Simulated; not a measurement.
# G0W0 on several functionals: In2O3 (R-3c), part 2 of 2

One-shot GW is not self-consistent; how far does the start matter for In2O3 (R-3c)?

G0W0 on several functionals, plane waves, PAW. Known limits of the many-body steps: not at the basis limit; no spin-orbit coupling.

So far. Step 2 (G0W0 on LDA): The gap on the mesh goes from 1.18 eV to 2.46 eV, a correction of +1.27 eV. Between the two edge states, bare exchange in place of the xc potential would open the gap by 9.18 eV, and correlation takes back 7.91 eV.

In doubt: masses and optical values from hybrid runs of this build are listed as unsure (step 4), which bears on the screening that GW takes from such a start.

### Step 3. G0W0 on r2SCAN

The same correction from a different start measures what one shot leaves open.

This step: G0W0 on r2SCAN, plane waves, PAW.

File input.yaml:

```yaml
crystal:
  lattice:
    - [2.7435, 1.5839604635, 4.8366666667]
    - [-2.7435, 1.5839604635, 4.8366666667]
    - [0.0, -3.167920927, 4.8366666667]
  atoms:
    - { symbol: In, position: [0.35731, 0.35731, 0.35731] }
    - { symbol: In, position: [0.14269, 0.14269, 0.14269] }
    - { symbol: In, position: [0.64269, 0.64269, 0.64269] }
    - { symbol: In, position: [0.85731, 0.85731, 0.85731] }
    - { symbol: O, position: [0.548, 0.952, 0.25] }
    - { symbol: O, position: [0.25, 0.548, 0.952] }
    - { symbol: O, position: [0.952, 0.25, 0.548] }
    - { symbol: O, position: [0.452, 0.048, 0.75] }
    - { symbol: O, position: [0.75, 0.452, 0.048] }
    - { symbol: O, position: [0.048, 0.75, 0.452] }
kpoints:
  mp_grid: { grid: [4, 4, 4] }
hamiltonian:
  xc: r2scan
scf:
  occupations: { method: fixed }
gw:
  n_empty_bands: 691
  ecut_chi: 180.0
  qp_bands: [v3, c3]
  qp_kpoints: band_edges
  screening: { model: contour_deformation }
```

Launch:

```bash
$ dft run input.yaml --threads 3 --pin off --max-ram 64512MiB --backend cuda --events-out ev --progress --plain --runs-dir out --devices 1 --max-vram 24GiB  # rebuilt from the run's record
```

Numbers of over 12 decimals in the logs are rounded to 6 here.

What it wrote:

```text
GPUs: using 1 of 1 available (devices: 1).
[...]
GPU FFT provider: cuFFT
GPU libraries: cuBLAS 13.8.2, cuFFT 12.4.0, cuSOLVER 12.3.4
Crystal: 10 atoms, lattice volume = 126.109 Å³
Basis set: ecut = 500 eV, 3227 PW (Γ), exchange–correlation on 180×180×180 points (64 copies of the dense FFT grid, shifted against one another)
Bands: 54, of which v1, the nominal top of the filled ones, is band 44 counted from 1 (43 counted from 0)
Symmetry: 12 space group operations
[...]
k-points: 13 of 64
[...]
GPU buffer pool allocated for 91125 grid points (all kernels)
[...]
SCF iter   1: F=—  HF=-25861.301940 eV  |F-HF|=—  |Δ(HF+E_count)|=         —  Δρ=1.18e-2  dr2=1.24e-1  dr2_τ=3.47e-1  ethr=1.77e-3  ⟨swp⟩=4.8  Hψ=2494  notcnv=0  defer=101
[...]
SCF iter   7: F=-25861.455475 eV  HF=-25861.455475 eV  |F-HF|=1.55e-9  |Δ(HF+E_count)|=   1.22e-7  Δρ=4.41e-6  dr2=2.91e-8  dr2_τ=1.71e-9  ethr=1.14e-10  ⟨swp⟩=9.9  Hψ=2772  notcnv=0
SCF 1 converged in 7 iterations: F = -25861.455475 eV  dr2 = 2.91e-8
[...]
NSCF: frozen V_eff on 13 k-points
[...]
G₀W₀ screening: q 1/13
[... further progress lines ...]
[...]
SCF converged after 7 iterations
Free energy (F): -25861.455475 eV
[...]
Internal energy: -25861.455475 eV  (E = F + TS)
E sigma→0 (E₀):  -25861.455475 eV
Fermi energy:    8.589983 eV
[...]
--- Band table (eV; the first three rows and the last of 13) ---
  k-point 0: bands = [... 40 lower, 8.3277, 8.3277, 8.5704, 8.5704, 10.4826, 14.8823, 15.6774, 16.6415, ... 6 higher]
  k-point 1: bands = [... 40 lower, 8.1939, 8.2242, 8.4229, 8.5900, 12.0126, 15.3909, 15.4104, 16.0192, ... 6 higher]
  k-point 2: bands = [... 40 lower, 7.8659, 7.8659, 8.5342, 8.5342, 14.2133, 14.2133, 15.2475, 15.2475, ... 6 higher]
  k-point 12: bands = [... 40 lower, 8.4098, 8.4098, 8.4098, 8.4098, 13.6327, 13.6327, 16.6094, 16.6094, ... 6 higher]
[...]
0    42      8.3277   -26.6503     4.2729   -21.8419  0.7564     7.7875     7.7922  root
     0    43      8.5704   -27.6210     4.0833   -22.9959  0.7626     8.0241     8.0286  root
     0    44      8.5704   -27.6210     4.0833   -22.9959  0.7626     8.0241     8.0286  root
     0    45     10.4826   -11.8116    -3.4758   -15.6624  0.8327    10.8586    10.8576  root
     0    46     14.8823    -8.9113    -4.3590   -13.7632  0.8252    15.3779    15.3751  root
     0    47     15.6774   -12.5443    -4.6793   -17.9944  0.8079    16.4562    16.4482  root
     1    42      8.2242   -26.9989     4.0943   -22.3383  0.7607     7.6527     7.6579  root
     1    43      8.4229   -26.7449     4.3486   -21.8594  0.7552     7.8812     7.8860  root
[...]
12    44      8.4098   -26.9828     4.2213   -22.2251  0.7578     7.8689     7.8735  root
    12    45     13.6327   -12.6800    -3.7598   -17.0993  0.8097    14.2974    14.2921  root
    12    46     13.6327   -12.6800    -3.7598   -17.0993  0.8097    14.2974    14.2921  root
    12    47     16.6094   -12.9755    -4.9703   -18.8340  0.7905    17.5119    17.4975  root
```

Elapsed: 40 s, on 1 × NVIDIA H100 80GB HBM3 (shared by 3 runs) with 3 threads of AMD EPYC 7R13 (Zen 3), shared host; peak memory 3.3 GiB.

This step gave:

```
bands summed                                 : 735
RPA ε∞ on this mesh (eigenvalues)            : 4.114, 4.296, 4.296
plane waves in the screening matrix          : 683
q-points in the mesh                         : 64
G0W0 gap on the mesh                         : 2.791 eV
k of the valence top                         : 0, 0, 0.25
k of the conduction bottom                   : 0, 0, 0
starting gap on the mesh                     : 1.893 eV
Z at the valence top                         : 0.7562
Z at the conduction bottom                   : 0.8327
least direct G0W0 gap on the computed points : 2.829 eV
```

Against the run with 4×4×4 mesh, 691 empty bands, screening to 180 eV on LDA, the gap moves by +0.34 eV, while the start moved by +0.71 eV.

### Step 4. G0W0 on HSE06

This step: G0W0 on HSE06, plane waves, PAW.

Changes to input.yaml since step 3:

```diff
@@ -19,3 +19,3 @@
 hamiltonian:
-  xc: r2scan
+  xc: hse06
 scf:
```

What it wrote:

```text
GPUs: using 1 of 1 available (devices: 1).
[...]
davidson cushion auto → on  (no smearing: the cushion is to keep the highest requested band from converging to the state above it; pin scf.eigensolver.cushion to override)
[...]
GPU FFT provider: cuFFT
GPU libraries: cuBLAS 13.8.2, cuFFT 12.4.0, cuSOLVER 12.3.4
Crystal: 10 atoms, lattice volume = 126.109 Å³
Basis set: ecut = 420 eV, 2453 PW (Γ)
[...]
1    42      7.4837   -26.9521     3.8046   -22.9835  0.7851     7.3195     7.3198  root
     1    43      7.6565   -26.7414     4.0287   -22.5819  0.7806     7.5254     7.5257  root
[...]
12    44      7.6617   -26.9579     3.9217   -22.8967  0.7827     7.5220     7.5223  root
    12    45     13.9126   -12.2544    -3.7097   -16.4664  0.8315    14.4167    14.4149  root
    12    46     13.9126   -12.2544    -3.7097   -16.4664  0.8315    14.4167    14.4149  root
    12    47     17.0826   -12.6285    -4.7806   -18.0224  0.8160    17.6999    17.6960  root
[key lines of the parts left out:]
Free energy (F): -25811.000987 eV
Fermi energy:    7.844181 eV
```

Elapsed: 2.1 min, on 1 × NVIDIA H100 80GB HBM3 (shared by 3 runs) with 3 threads; peak memory 3.2 GiB; 3 min of CPU time.

Numbers from this step:

- bands summed: 735
- RPA ε∞ on this mesh (eigenvalues): 3.555, 3.719, 3.719
- plane waves in the screening matrix: 683
- G0W0 gap on the mesh: 3.286 eV
- k of the valence top: 0, 0, 0.25
- k of the conduction bottom: 0, 0, 0
- starting gap on the mesh: 2.824 eV
- least direct G0W0 gap on the computed points: 3.298 eV

Against the run with 4×4×4 mesh, 691 empty bands, screening to 180 eV on r2SCAN, the gap moves by +0.50 eV, while the start moved by +0.93 eV.

### Step 5. Side by side

All on the 4×4×4 mesh with 691 empty bands and screening to 180 eV. Times are wall times on 1 × NVIDIA H100 80GB HBM3 (shared by 3 runs) with 3 threads of AMD EPYC 7R13 (Zen 3), shared host, good to a factor of about two.

```
 start  starting gap (eV)  shift (eV)  G0W0 gap (eV)  RPA ε∞ (harmonic mean)  Z (valence, conduction)     time
   LDA               1.18       +1.27           2.46                    5.27               0.73, 0.81     37 s
r2SCAN               1.89       +0.90           2.79                    4.23               0.76, 0.83     40 s
 HSE06               2.82       +0.46           3.29                    3.66               0.78, 0.85  2.1 min
```

How the two edges are built up, in eV (the quasiparticle level is the starting level plus Σx plus Σc less Vxc):

```
   run               edge  start      Σx     Σc     Vxc     Z     QP
   LDA        valence top   8.58  -26.85   4.48  -21.76  0.73   7.98
   LDA  conduction bottom   9.77  -12.67  -3.43  -16.76  0.81  10.43
r2SCAN        valence top   8.59  -26.95   4.33  -22.10  0.76   8.07
r2SCAN  conduction bottom  10.48  -11.81  -3.48  -15.66  0.83  10.86
 HSE06        valence top   7.83  -26.94   4.03  -22.79  0.78   7.71
 HSE06  conduction bottom  10.67  -11.61  -3.47  -15.40  0.85  10.99
```

For a hybrid start, Vxc holds its share of exact exchange. Where G0W0 reorders the edges (HSE06), the two states listed lie further apart at the start than the starting gap.

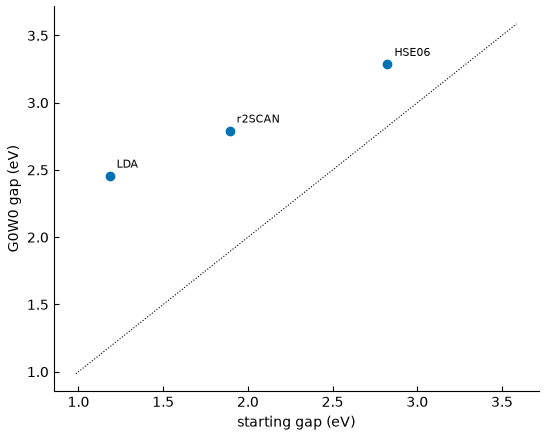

G0W0 gap against starting gap; on the dotted line the correction would vanish.

### Step 6. What came out

| Property | Result |
| --- | --- |
| G0W0@LDA | 2.46 eV (start 1.18 eV) |
| G0W0@r2SCAN | 2.79 eV (start 1.89 eV) |
| G0W0@HSE06 | 3.29 eV (start 2.82 eV) |
| known limits | not at the basis limit; no spin-orbit coupling |

What this shows: The starting gaps span 1.64 eV and the G0W0 gaps 0.83 eV. Between LDA and HSE06, 0.83 eV of the 1.64 eV survives, 51 %. HSE06 screens less than LDA (ε∞ 3.66 against 5.27). Of the 0.83 eV by which its G0W0 gap is higher, the correlation part gives +0.41 eV, and exchange with the one-particle terms, which follow the orbitals, +0.42 eV. The smallest correction, +0.46 eV, is on HSE06, the start nearest to reproducing itself. Bands and cutoff are finite, so the gap is not at the basis limit. The miss can reach some tenths of an eV and take either sign; the mesh is an error of its own. The many-body steps are scalar-relativistic: spin-orbit coupling is not in them.

[Paths, hosts, dates, memory and timing lines, banners, echoed tables and standing remarks are left out of the program output.]

[Logs are printed without paths, hosts, clocks, repeated set-up lines and the standing remarks that a program may print on its own settings, such as how far it seeks lower states.]

[Runs of the session that timed out or met a known fault of the program may be left out.]

[Cells called generated may have been cut or substituted from an entry of the Crystallography Open Database or the Materials Project.]

[Hosts, paths, dates, database ids (printed as entryN), source tags and the programs' standing remarks are cut or masked in the printed files.]
